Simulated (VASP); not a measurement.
# Electron bands of CaB₆, by element

CaB₆ (space group Pm3̄m, No. 221), with a = 4.130 Å. Calculated in VASP with the TB-mBJ functional (7 × 7 × 7 k-points). The size of the dots shows how much of each state lies on each element, as shares of the weight projected on atoms.

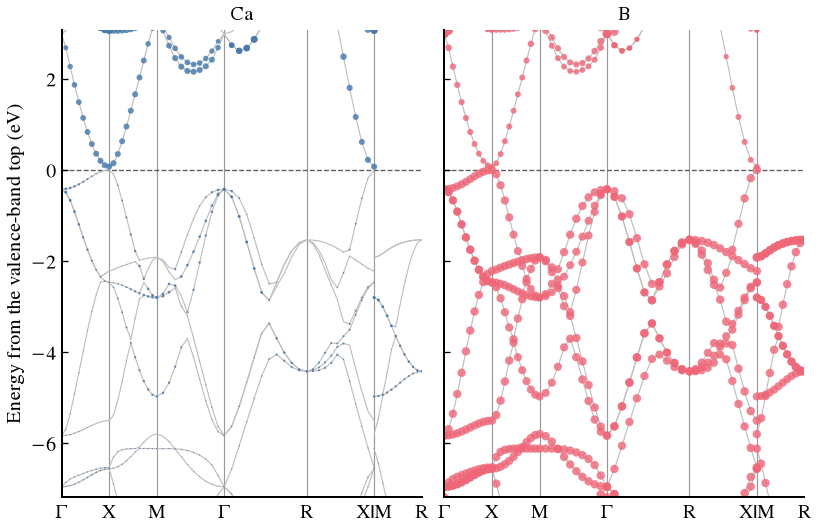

At the valence-band top, at X, nearly all of the weight lies on B. At the conduction-band bottom, at X, 52 % of the weight lies on Ca and 48 % on B. Both band edges lie at X on this path. The smallest gap on the path, 0.07 eV, is a vertical one to within 0.01 eV.

Cost of the run (VASP, SCF and bands, TB-mBJ, CaB6, 7 atoms, k-mesh 7×7×7, cutoff 420 eV): 25 s of wall time on 4 MPI ranks of Intel Xeon 6975P-C (Granite Rapids), shared host.
